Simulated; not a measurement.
# Atoms in Al₂GaN₃

Al₂GaN₃ (space group Cm, No. 8); a = 11.486 Å, b = 3.136 Å, c = 7.422 Å and β = 104.8°. This is the relaxed structure, by PBEsol.

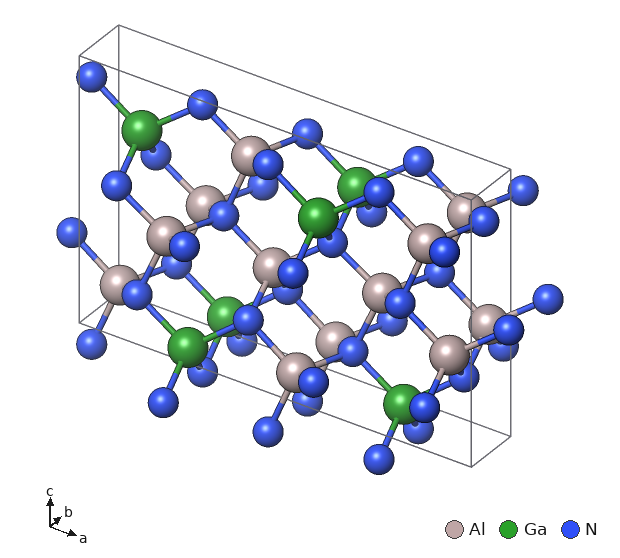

The frame is the conventional cell. Atoms beyond the cell are drawn where they complete the neighbours of those inside.

## Exercises

1. How many N atoms surround each Al, and how are they arranged?
2. How many N atoms surround each Ga, and how are they arranged?

## Answers

1. Four N, at the corners of a tetrahedron, 1.89–1.91 Å away.
2. Four N, at the corners of a tetrahedron, 1.93–1.96 Å away.

Whether Al₂GaN₃ takes this structure at room conditions isn't tested here.

Measured cost: 2.2 min on 1 thread of Arm Neoverse V2, shared host (cell relaxation, PBEsol, Al2GaN3, 12 atoms, k-mesh 9×9×4, cutoff 420 eV).
